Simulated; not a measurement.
**AlN (F-43m): V_N, q = −1**

How does the lattice of AlN (F-43m) respond to V_N at charge −1, and which states lie at the filling edge? The model is a cell of 96 host atoms with 1 N taken out.

Calculated with an electronic-structure code; plane-wave PAW DFT, r2SCAN; relaxation and single points of a defect supercell at fixed charge in a uniform background.

**1. Set-up**

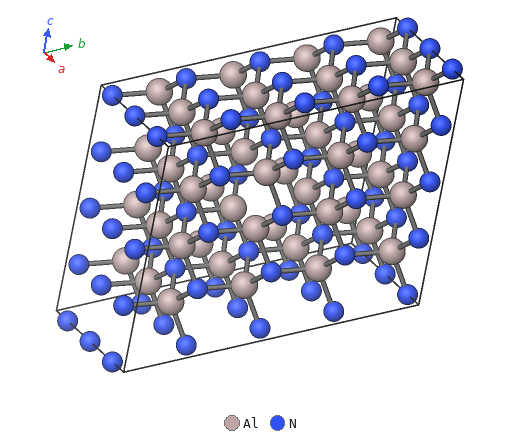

The cell as given, slightly off an axis (aluminium light grey, nitrogen blue). Bonds to atoms that aren't drawn are left out. Some periodic images of atoms are drawn too.

The cell holds 95 atoms: 48 Al and 47 N. Its edges and angles: a = 9.269 Å, b = 12.359 Å, c = 12.359 Å, α = 60.0°, β = 60.0°, γ = 60.0°. It derives from AlN (space group F-43m). Nearest the centre at fractional (0.417, 0.562, 0.562): Al84 at 1.89 Å, Al54 at 1.89 Å, Al60 at 1.89 Å, Al53 at 1.89 Å, N61 at 3.09 Å, N30 at 3.09 Å, N55 at 3.09 Å, N24 at 3.09 Å. The cell carries charge −1.

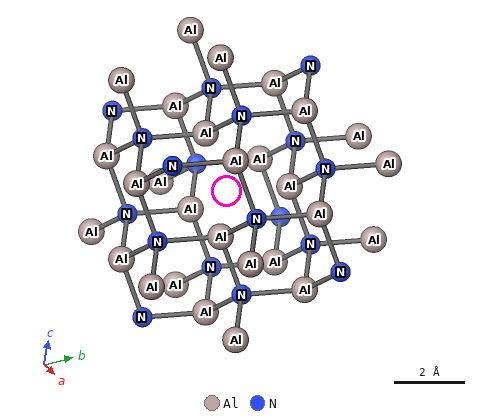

The atoms within 5 Å of the centre. A ring marks the centre wherever it is empty.

Screening for the image-charge correction: ε∞ = 4.64, ε0 = 8.51, computed on the host (DFPT, PBEsol, on the r2SCAN cell), and a cell off the functional's own equilibrium shifts the ionic part.

The cell's shortest repeat is 9.3 Å.

**2. Geometry, r2SCAN**

Each atom starts 0.05 Å or so off its site in a random direction: a symmetric start keeps its symmetry, and would miss off-centre moves and Jahn–Teller distortions. Forces are taken at one point at (¼, ¼, ¼). The cell holds 1 electron more than the neutral one, with a uniform background that keeps it neutral on the whole.

Contents of qm1.relax/input.yaml:

```yaml
crystal:
  lattice:
    - [0.0, 6.55418986, 6.55418986]
    - [8.73891982, 0.0, 8.73891982]
    - [8.73891982, 8.73891982, 0.0]
  atoms:
    - { symbol: Al, position: [0.0, 0.0, 0.0] }
    - { symbol: "N", position: [0.08333333, 0.0625, 0.0625] }
    - { symbol: Al, position: [0.0, 0.0, 0.25] }
    - { symbol: "N", position: [0.08333333, 0.0625, 0.3125] }
    - { symbol: Al, position: [0.0, 0.0, 0.5] }
    - { symbol: "N", position: [0.08333333, 0.0625, 0.5625] }
    - { symbol: Al, position: [0.0, 0.0, 0.75] }
    - { symbol: "N", position: [0.08333333, 0.0625, 0.8125] }
    - { symbol: Al, position: [0.0, 0.25, 0.0] }
    - { symbol: "N", position: [0.08333333, 0.3125, 0.0625] }
    - { symbol: Al, position: [0.0, 0.25, 0.25] }
    - { symbol: "N", position: [0.08333333, 0.3125, 0.3125] }
    - { symbol: Al, position: [0.0, 0.25, 0.5] }
    - { symbol: "N", position: [0.08333333, 0.3125, 0.5625] }
    - { symbol: Al, position: [0.0, 0.25, 0.75] }
    - { symbol: "N", position: [0.08333333, 0.3125, 0.8125] }
    - { symbol: Al, position: [0.0, 0.5, 0.0] }
    - { symbol: "N", position: [0.08333333, 0.5625, 0.0625] }
    - { symbol: Al, position: [0.0, 0.5, 0.25] }
    - { symbol: "N", position: [0.08333333, 0.5625, 0.3125] }
    - { symbol: Al, position: [0.0, 0.5, 0.5] }
    - { symbol: "N", position: [0.08333333, 0.5625, 0.5625] }
    - { symbol: Al, position: [0.0, 0.5, 0.75] }
    - { symbol: "N", position: [0.08333333, 0.5625, 0.8125] }
    - { symbol: Al, position: [0.0, 0.75, 0.0] }
    - { symbol: "N", position: [0.08333333, 0.8125, 0.0625] }
    - { symbol: Al, position: [0.0, 0.75, 0.25] }
    - { symbol: "N", position: [0.08333333, 0.8125, 0.3125] }
    - { symbol: Al, position: [0.0, 0.75, 0.5] }
    - { symbol: "N", position: [0.08333333, 0.8125, 0.5625] }
    - { symbol: Al, position: [0.0, 0.75, 0.75] }
    - { symbol: "N", position: [0.08333333, 0.8125, 0.8125] }
    - { symbol: Al, position: [0.33333333, 0.0, 0.0] }
    - { symbol: "N", position: [0.41666667, 0.0625, 0.0625] }
    - { symbol: Al, position: [0.33333333, 0.0, 0.25] }
    - { symbol: "N", position: [0.41666667, 0.0625, 0.3125] }
    - { symbol: Al, position: [0.33333333, 0.0, 0.5] }
    - { symbol: "N", position: [0.41666667, 0.0625, 0.5625] }
    - { symbol: Al, position: [0.33333333, 0.0, 0.75] }
    - { symbol: "N", position: [0.41666667, 0.0625, 0.8125] }
    - { symbol: Al, position: [0.33333333, 0.25, 0.0] }
    - { symbol: "N", position: [0.41666667, 0.3125, 0.0625] }
    - { symbol: Al, position: [0.33333333, 0.25, 0.25] }
    - { symbol: "N", position: [0.41666667, 0.3125, 0.3125] }
    - { symbol: Al, position: [0.33333333, 0.25, 0.5] }
    - { symbol: "N", position: [0.41666667, 0.3125, 0.5625] }
    - { symbol: Al, position: [0.33333333, 0.25, 0.75] }
    - { symbol: "N", position: [0.41666667, 0.3125, 0.8125] }
    - { symbol: Al, position: [0.33333333, 0.5, 0.0] }
    - { symbol: "N", position: [0.41666667, 0.5625, 0.0625] }
    - { symbol: Al, position: [0.33333333, 0.5, 0.25] }
    - { symbol: "N", position: [0.41666667, 0.5625, 0.3125] }
    - { symbol: Al, position: [0.33333333, 0.5, 0.5] }
    - { symbol: Al, position: [0.33333333, 0.5, 0.75] }
    - { symbol: "N", position: [0.41666667, 0.5625, 0.8125] }
    - { symbol: Al, position: [0.33333333, 0.75, 0.0] }
    - { symbol: "N", position: [0.41666667, 0.8125, 0.0625] }
    - { symbol: Al, position: [0.33333333, 0.75, 0.25] }
    - { symbol: "N", position: [0.41666667, 0.8125, 0.3125] }
    - { symbol: Al, position: [0.33333333, 0.75, 0.5] }
    - { symbol: "N", position: [0.41666667, 0.8125, 0.5625] }
    - { symbol: Al, position: [0.33333333, 0.75, 0.75] }
    - { symbol: "N", position: [0.41666667, 0.8125, 0.8125] }
    - { symbol: Al, position: [0.66666667, 0.0, 0.0] }
    - { symbol: "N", position: [0.75, 0.0625, 0.0625] }
    - { symbol: Al, position: [0.66666667, 0.0, 0.25] }
    - { symbol: "N", position: [0.75, 0.0625, 0.3125] }
    - { symbol: Al, position: [0.66666667, 0.0, 0.5] }
    - { symbol: "N", position: [0.75, 0.0625, 0.5625] }
    - { symbol: Al, position: [0.66666667, 0.0, 0.75] }
    - { symbol: "N", position: [0.75, 0.0625, 0.8125] }
    - { symbol: Al, position: [0.66666667, 0.25, 0.0] }
    - { symbol: "N", position: [0.75, 0.3125, 0.0625] }
    - { symbol: Al, position: [0.66666667, 0.25, 0.25] }
    - { symbol: "N", position: [0.75, 0.3125, 0.3125] }
    - { symbol: Al, position: [0.66666667, 0.25, 0.5] }
    - { symbol: "N", position: [0.75, 0.3125, 0.5625] }
    - { symbol: Al, position: [0.66666667, 0.25, 0.75] }
    - { symbol: "N", position: [0.75, 0.3125, 0.8125] }
    - { symbol: Al, position: [0.66666667, 0.5, 0.0] }
    - { symbol: "N", position: [0.75, 0.5625, 0.0625] }
    - { symbol: Al, position: [0.66666667, 0.5, 0.25] }
    - { symbol: "N", position: [0.75, 0.5625, 0.3125] }
    - { symbol: Al, position: [0.66666667, 0.5, 0.5] }
    - { symbol: "N", position: [0.75, 0.5625, 0.5625] }
    - { symbol: Al, position: [0.66666667, 0.5, 0.75] }
    - { symbol: "N", position: [0.75, 0.5625, 0.8125] }
    - { symbol: Al, position: [0.66666667, 0.75, 0.0] }
    - { symbol: "N", position: [0.75, 0.8125, 0.0625] }
    - { symbol: Al, position: [0.66666667, 0.75, 0.25] }
    - { symbol: "N", position: [0.75, 0.8125, 0.3125] }
    - { symbol: Al, position: [0.66666667, 0.75, 0.5] }
    - { symbol: "N", position: [0.75, 0.8125, 0.5625] }
    - { symbol: Al, position: [0.66666667, 0.75, 0.75] }
    - { symbol: "N", position: [0.75, 0.8125, 0.8125] }
  host:
    repeats: [3, 4, 4]
    atoms:
      - { symbol: Al, position: [0.0, 0.0, 0.0] }
      - { symbol: "N", position: [0.25, 0.25, 0.25] }
total_charge: -1
basis:
  ecutwfc: 500
  xc_grid: 2
hamiltonian:
  xc: r2scan
  pseudopotentials: { kind: paw, paw: { folder: soft_1 } }
kpoints:
  mp_grid: { grid: [1, 1, 1], shift: [0.25, 0.25, 0.25] }
scf:
  occupations: { method: fixed }
  max_iter: 80
output:
  forces: true
  charged_corrections:
    epsilon: 4.64
    static_epsilon: 8.51
    defect_position: [0.416667, 0.5625, 0.5625]
relax:
  f_tol: 0.02
  max_steps: 80
  random_displacement: { amplitude: 0.05, seed: 8309 }
checkpoint:
  write: "../qm1.relax.run"
  compress: false
  write_wavefunctions: true
  write_every: 100000
```

Launch:

```bash
> dft run input.yaml --threads 4 --pin off --max-ram 15073MiB --backend cpu --events-out ev --progress --plain --runs-dir out
```

Numbers of over 12 decimals in the logs are rounded to 6 here.

The log of the run:

```text
[... repeated set-up lines and file paths are left out, and long positions are rounded to six places ...]
Engine: dft, aarch64-unknown-linux-gnu
Pseudopotentials: kind: paw
Pseudopotential: Al, paw, valence charge 3, recommended cutoff 500 eV (meta_gga), soft_1/Al.paw
Pseudopotential: N, paw, valence charge 5, recommended cutoff 500 eV (meta_gga), soft_1/N.paw
Functional definition: r2SCAN
  parameter k0 = 0.174
  parameter k1 = 0.065
  parameter a1 = 4.9479
  exchange = r2scan_x(k0 = k0, k1 = k1, a1 = a1)
  correlation = r2scan_c
Crystal: 95 atoms, lattice volume = 1001.070 Å³
Basis set: ecut = 500 eV, 25403 PW (Γ), exchange–correlation on 144×192×192 points (8 copies of the dense FFT grid, shifted against one another)
Bands: 285, of which v1, the nominal top of the filled ones, is band 190 counted from 1 (189 counted from 0)
Symmetry: 1 space group operations
k-points: 1
Non-local potential: Al, projectors of the file, l = 0: 2, l = 1: 2, l = 2: 1
Non-local potential: N, projectors of the file, l = 0: 2, l = 1: 2, l = 2: 1
PAW form: soft (Blöchl's): semilocal exchange-correlation on the pseudo side does not see the compensation charge
PAW frozen core: Al, regenerated for the run's functional (the file was generated under x = pbe(κ = 0.804, μ = 0.219515), c = pbe(β = 0.066725))
PAW frozen core: N, regenerated for the run's functional (the file was generated under x = pbe(κ = 0.804, μ = 0.219515), c = pbe(β = 0.066725))
PAW one-centre angular grid: Al, 302 points (default); XC on 160 Gauss nodes
PAW one-centre angular grid: N, 302 points (default); XC on 160 Gauss nodes
Initial density: superposition of atomic densities (chi_scale 0.1, normalization cell, long waves kept (reshape's long-wave potential 0.21 eV rms))
Initial wavefunctions: pseudopotential atomic-orbital guess
Functional: x = r2scan, c = r2scan; τ floored in thin density (d = 2e-4 eV/Å³)
SCF iter   1: F=—  HF=-44204.996880 eV  |F-HF|=—  |Δ(HF+E_count)|=         —  Δρ=1.30e-1  dr2=2.10e2  dr2_τ=2.50e1  ethr=3.10e-3  ⟨swp⟩=5.0  Hψ=892  notcnv=0  defer=91
preconditioner: auto → Resta (q_TF=auto, 2.322 Å⁻¹)  ε∞=3.3  [insulator: Δε(μ)=0.045 eV  Ē_g=15.238 eV  n_scr=206 (ndim 8)  ℏωp=22.9 eV  f_vac=0.000  ε∞_Penn≈3.3]
SCF iter   2: F=—  HF=-44155.649478 eV  |F-HF|=—  |Δ(HF+E_count)|=    4.93e1  Δρ=4.60e-2  dr2=1.39e1  dr2_τ=4.87e0  ethr=3.10e-3  ⟨swp⟩=4.0  Hψ=630  notcnv=0  defer=91
SCF iter   3: F=—  HF=-44159.796860 eV  |F-HF|=—  |Δ(HF+E_count)|=    4.15e0  Δρ=2.46e-2  dr2=5.65e0  dr2_τ=2.11e-1  ethr=3.10e-3  ⟨swp⟩=3.0  Hψ=397  notcnv=0  defer=92
SCF iter   4: F=—  HF=-44160.719782 eV  |F-HF|=—  |Δ(HF+E_count)|=   9.23e-1  Δρ=9.58e-3  dr2=3.76e0  dr2_τ=6.92e-2  ethr=1.49e-3  ⟨swp⟩=4.0  Hψ=351  notcnv=0  defer=91
SCF iter   5: F=—  HF=-44160.216018 eV  |F-HF|=—  |Δ(HF+E_count)|=   5.04e-1  Δρ=4.47e-3  dr2=6.48e-1  dr2_τ=3.72e-3  ethr=9.88e-4  ⟨swp⟩=2.0  Hψ=296  notcnv=0  defer=92
SCF iter   6: F=—  HF=-44160.141185 eV  |F-HF|=—  |Δ(HF+E_count)|=   7.48e-2  Δρ=3.00e-3  dr2=2.54e-1  dr2_τ=1.52e-3  ethr=1.71e-4  ⟨swp⟩=3.0  Hψ=201  notcnv=0  defer=93
SCF iter   7: F=—  HF=-44160.122790 eV  |F-HF|=—  |Δ(HF+E_count)|=   1.84e-2  Δρ=2.51e-3  dr2=1.65e-1  dr2_τ=1.95e-3  ethr=6.68e-5  ⟨swp⟩=3.0  Hψ=340  notcnv=0  defer=93
SCF iter   8: F=—  HF=-44160.114992 eV  |F-HF|=—  |Δ(HF+E_count)|=   7.80e-3  Δρ=5.72e-4  dr2=6.72e-3  dr2_τ=3.10e-4  ethr=4.34e-5  ⟨swp⟩=2.0  Hψ=199  notcnv=0  defer=93
SCF iter   9: F=—  HF=-44160.114506 eV  |F-HF|=—  |Δ(HF+E_count)|=   4.86e-4  Δρ=3.42e-4  dr2=3.39e-3  dr2_τ=5.13e-5  ethr=1.77e-6  ⟨swp⟩=3.0  Hψ=428  notcnv=0  defer=93
SCF iter  10: F=—  HF=-44160.114469 eV  |F-HF|=—  |Δ(HF+E_count)|=   3.70e-5  Δρ=2.19e-4  dr2=9.04e-4  dr2_τ=2.91e-5  ethr=8.92e-7  ⟨swp⟩=3.0  Hψ=342  notcnv=0  defer=93
SCF iter  11: F=—  HF=-44160.114439 eV  |F-HF|=—  |Δ(HF+E_count)|=   3.00e-5  Δρ=1.54e-4  dr2=5.43e-4  dr2_τ=8.83e-6  ethr=2.38e-7  ⟨swp⟩=2.0  Hψ=254  notcnv=0  defer=93
SCF iter  12: F=—  HF=-44160.114427 eV  |F-HF|=—  |Δ(HF+E_count)|=   1.16e-5  Δρ=1.13e-4  dr2=3.09e-4  dr2_τ=9.42e-7  ethr=1.43e-7  ⟨swp⟩=1.0  Hψ=196  notcnv=0  defer=93
SCF iter  13: F=—  HF=-44160.114426 eV  |F-HF|=—  |Δ(HF+E_count)|=   7.11e-7  Δρ=6.70e-5  dr2=1.24e-4  dr2_τ=2.15e-7  ethr=8.14e-8  ⟨swp⟩=1.0  Hψ=196  notcnv=0  defer=93
SCF iter  14: F=-44160.114422 eV  HF=-44160.114423 eV  |F-HF|=6.75e-7  |Δ(HF+E_count)|=   3.79e-6  Δρ=9.73e-6  dr2=2.24e-6  dr2_τ=1.91e-8  ethr=2.63e-9  ⟨swp⟩=2.0  Hψ=677  notcnv=0
SCF 1 converged in 14 iterations: F = -44160.114422 eV  dr2 = 2.24e-6
  greatest PAW one-centre occupation: 0.803 electrons in one spin orbital (limit 2), on the N atom at site 21 (counted from 0), in its partial waves of l = 0
relax step   1: F+E_penalty+E_count = -44160.11442195 eV  Δ(F+E_penalty+E_count) = +0.000e0 eV  max|allowed force component| = 1.747e0 eV/Å  Δτ_max = 0.0000 Å  (14 SCF iters, dr2 threshold 1.00e-5 eV, accepted)
[... the SCF cycles and remarks between the steps are left out from here to the last step ...]
relax step   2: F+E_penalty+E_count = -44161.93652304 eV  Δ(F+E_penalty+E_count) = -1.822e0 eV  max|allowed force component| = 1.123e0 eV/Å  Δτ_max = 0.0602 Å  (7 SCF iters, dr2 threshold 1.00e-4 eV, accepted)
relax step   3: F+E_penalty+E_count = -44162.65321661 eV  Δ(F+E_penalty+E_count) = -7.167e-1 eV  max|allowed force component| = 6.684e-1 eV/Å  Δτ_max = 0.1465 Å  (6 SCF iters, dr2 threshold 7.89e-5 eV, accepted)
relax step   4: F+E_penalty+E_count = -44162.90976849 eV  Δ(F+E_penalty+E_count) = -2.566e-1 eV  max|allowed force component| = 4.318e-1 eV/Å  Δτ_max = 0.0825 Å  (6 SCF iters, dr2 threshold 1.00e-4 eV, accepted)
relax step   5: F+E_penalty+E_count = -44162.99322249 eV  Δ(F+E_penalty+E_count) = -8.345e-2 eV  max|allowed force component| = 7.817e-1 eV/Å  Δτ_max = 0.2000 Å  (6 SCF iters, dr2 threshold 6.60e-5 eV, accepted)
relax step   6: F+E_penalty+E_count = -44163.16835485 eV  Δ(F+E_penalty+E_count) = -1.751e-1 eV  max|allowed force component| = 4.045e-1 eV/Å  Δτ_max = 0.1013 Å  (6 SCF iters, dr2 threshold 1.00e-4 eV, accepted)
relax step   7: F+E_penalty+E_count = -44163.23628859 eV  Δ(F+E_penalty+E_count) = -6.793e-2 eV  max|allowed force component| = 1.440e-1 eV/Å  Δτ_max = 0.0967 Å  (6 SCF iters, dr2 threshold 4.38e-5 eV, accepted)
relax step   8: F+E_penalty+E_count = -44163.24522981 eV  Δ(F+E_penalty+E_count) = -8.941e-3 eV  max|allowed force component| = 1.013e-1 eV/Å  Δτ_max = 0.0194 Å  (6 SCF iters, dr2 threshold 2.63e-6 eV, accepted)
relax step   9: F+E_penalty+E_count = -44163.25169767 eV  Δ(F+E_penalty+E_count) = -6.468e-3 eV  max|allowed force component| = 2.178e-2 eV/Å  Δτ_max = 0.0123 Å  (6 SCF iters, dr2 threshold 1.30e-6 eV, accepted)
SCF iter   1: F=—  HF=-44163.252574 eV  |F-HF|=—  |Δ(HF+E_count)|=         —  Δρ=1.58e-4  dr2=5.54e-4  dr2_τ=4.31e-4  ethr=5.27e-7  ⟨swp⟩=4.0  Hψ=543  notcnv=0  defer=93
SCF iter   2: F=—  HF=-44163.252477 eV  |F-HF|=—  |Δ(HF+E_count)|=   9.67e-5  Δρ=6.91e-5  dr2=5.10e-5  dr2_τ=2.38e-6  ethr=1.46e-7  ⟨swp⟩=2.0  Hψ=295  notcnv=0  defer=89
SCF iter   3: F=—  HF=-44163.251960 eV  |F-HF|=—  |Δ(HF+E_count)|=   5.17e-4  Δρ=3.49e-5  dr2=1.32e-5  dr2_τ=4.20e-7  ethr=1.34e-8  ⟨swp⟩=2.0  Hψ=336  notcnv=0  defer=89
SCF iter   4: F=—  HF=-44163.251959 eV  |F-HF|=—  |Δ(HF+E_count)|=   4.37e-7  Δρ=8.12e-6  dr2=5.83e-7  dr2_τ=8.93e-8  ethr=3.48e-9  ⟨swp⟩=2.0  Hψ=336  notcnv=0  defer=89
SCF iter   5: F=-44163.251959 eV  HF=-44163.251959 eV  |F-HF|=1.52e-8  |Δ(HF+E_count)|=   6.64e-8  Δρ=2.81e-6  dr2=7.42e-8  dr2_τ=1.08e-8  ethr=2.63e-11  ⟨swp⟩=4.0  Hψ=812  notcnv=0
SCF 10 converged in 5 iterations: F = -44163.251959 eV  dr2 = 7.42e-8
relax step  10: F+E_penalty+E_count = -44163.25195915 eV  Δ(F+E_penalty+E_count) = -2.615e-4 eV  max|allowed force component| = 1.281e-2 eV/Å  Δτ_max = 0.0027 Å  (5 SCF iters, accepted)
NSCF: frozen V_eff on 1 k-points
the band table was solved once a step of the walk had ended and its energy, with any forces and stress, was formed, with the checks that follow a solve (1547 applications of the Hamiltonian). They found nothing against the state; [...]
iter 1 solved again at ethr=1.95e-11 eV; its pass at ethr=3.10e-3 eV (dr2=7.40e-8 eV) is discarded
SCF iter   1: F=—  HF=-44163.251959 eV  |F-HF|=—  |Δ(HF+E_count)|=         —  Δρ=2.81e-6  dr2=7.41e-8  dr2_τ=1.08e-8  ethr=1.95e-11  ⟨swp⟩=1.0  Hψ=792  notcnv=0
SCF iter   2: F=-44163.251959 eV  HF=-44163.251959 eV  |F-HF|=8.80e-9  |Δ(HF+E_count)|=   4.61e-9  Δρ=1.25e-6  dr2=1.42e-8  dr2_τ=1.56e-9  ethr=1.95e-11  ⟨swp⟩=3.0  Hψ=667  notcnv=0
SCF 11 converged in 2 iterations: F = -44163.251959 eV  dr2 = 1.42e-8
NSCF: frozen V_eff on 1 k-points
the band table was solved once a step of the walk had ended and its energy, with any forces and stress, was formed, with the checks that follow a solve (1011 applications of the Hamiltonian). They found nothing against the state; [...]
SCF converged after 2 iterations
Free energy (F): -44163.251959 eV
Harris-Foulkes:  -44163.251959 eV  (|F-HF|=8.80e-9)
Internal energy: -44163.251959 eV  (E = F + TS)
E sigma→0 (E₀):  -44163.251959 eV
Fermi energy:    10.104295 eV
--- Per-component energies (eV) ---
  E_band       = 531.235493
  E_kinetic    = 7444.904617
  E_local      = -10100.979239  (includes V_loc(G=0)·N_el)
  E_nonlocal   = 2062.121787
  E_hartree    = 3783.580086
  E_xc         = -4566.253648
  E_vxc        = -5579.276813  (∫ρ·V_xc dr)
  E_paw        = -28909.462449  (= ΣΔE_a)
  E_vpaw       = -1159.949677  (= ΣTr[D̂ρ^β])
  E_aug_tail   = -0.000226  (compensation charges beyond the density's cutoff)
  E_vtau       = 297.254966  (kinetic-family band-sum trace: ∫τ·v_τ [+ j·A + Jᵃ·Aᵃ] dr)
  E_ewald      = -13872.888153
  E_core_change = -4.274734  (= ΣΔE_core)
  E_smearing   = -0.000000  (= −TS)
  E_closure    = -0.000000  (closes the sum)
  E_deformation_potential = -17.088456  (in the stress; not in F)
  Σ components = -44163.251959   (vs F -44163.251959, Δ=0.00e0)
--- Forces (eV/Å), atoms counted from 1 ---
  atom   1  Al     0.00306151     0.00082068     0.00044093
  atom   2  N      0.00067517     0.00039419    -0.00036208
  [... 21 atoms left out ...]
  atom  24  N      0.00253601    -0.00149733     0.01163112
  [... 5 atoms left out ...]
  atom  30  N      0.00395204     0.01322158    -0.00169285
  [... 17 atoms left out ...]
  atom  48  N      0.00324573    -0.00119089     0.00154027
  [... 4 atoms left out ...]
  atom  53  Al    -0.00228873     0.00254895     0.00294589
  atom  54  Al    -0.00855999     0.01022539    -0.01274989
  atom  55  N      0.00289085    -0.01166302     0.00003636
  [... 4 atoms left out ...]
  atom  60  Al    -0.00882131    -0.00932010     0.00913585
  atom  61  N      0.00279263     0.00111870    -0.01162791
  [... 22 atoms left out ...]
  atom  84  Al    -0.00592656    -0.00219520    -0.00326087
  atom  85  N      0.00718795     0.00296731     0.00264161
  [... 10 atoms left out ...]
  max |Σ_I F_I| component: 3.86e-2 eV/Å
--- Charged-cell corrections in eV (Makov–Payne, q = -1.000 e, ε = 8.510) ---
  F (periodic)     = -44163.251959  (uncorrected; the corrections below are reported, never added to it)
  E_corr1          = +0.240953  (monopole, q²α_M/2εL)
  F Makov-Payne    = -44163.011006  (F + E_corr1; no measured alignment; for a localised charge, not one spread in a band: unchecked)
  no potential alignment in this run, which stands beside a crystal: run the host's input off dft write-host-input, and read the two finished runs by dft place-levels (neither reads a slab, a wire or a sheet, whose cell leaves a vacuum)
--- Band table (eV) ---
  k-point 0: bands = ["-9.0441", "-8.4748", "-8.3214", "-8.2889", [... 277 left out ...] "18.2987", "18.4123", "18.5129", "18.5264"]
--- Relaxed structure (10 steps of the walk, 10 accepted, 0 SCFs on fresh bases) ---
  F+E_penalty+E_count = -44163.25195915 eV   max|allowed force component| = 1.281e-2 eV/Å
  atoms:
    - { symbol: Al, position: [0.000619, 0.000219, -0.001111] }
    - { symbol: N, position: [0.083056, 0.063159, 0.061800] }
    [... 21 atoms left out ...]
    - { symbol: N, position: [0.073778, 0.561956, 0.817551] }
    [... 5 atoms left out ...]
    - { symbol: N, position: [0.073764, 0.818915, 0.560585] }
    [... 17 atoms left out ...]
    - { symbol: N, position: [0.414704, 0.322088, 0.805636] }
    [... 4 atoms left out ...]
    - { symbol: Al, position: [0.357620, 0.494963, 0.493586] }
    - { symbol: Al, position: [0.322977, 0.519940, 0.743332] }
    - { symbol: N, position: [0.420370, 0.561981, 0.815279] }
    [... 4 atoms left out ...]
    - { symbol: Al, position: [0.322954, 0.744765, 0.518531] }
    - { symbol: N, position: [0.420352, 0.816651, 0.560632] }
    [... 22 atoms left out ...]
    - { symbol: Al, position: [0.663157, 0.493204, 0.491811] }
    - { symbol: N, position: [0.745930, 0.560824, 0.559499] }
    [... 10 atoms left out ...]
```

Elapsed: 3.2 min, on 4 threads of Arm Neoverse V2, shared host; peak memory 2.6 GiB; 13 min of CPU time.

(Part 1 of 2 ends here.)

[Logs are printed without paths, hosts, clocks, repeated set-up lines and the standing remarks that a program may print on its own settings, such as how far it seeks lower states.]

[Hosts, paths, dates, database ids (printed as entryN), source tags and the programs' standing remarks are cut or masked in the printed files.]

[A defect's name tells the site on which it was built; relaxed atoms can leave that site.]

[For some hosts the program warned that the k-mesh of the response run may be too coarse for force constants and the static dielectric constant; such warnings are not shown here.]
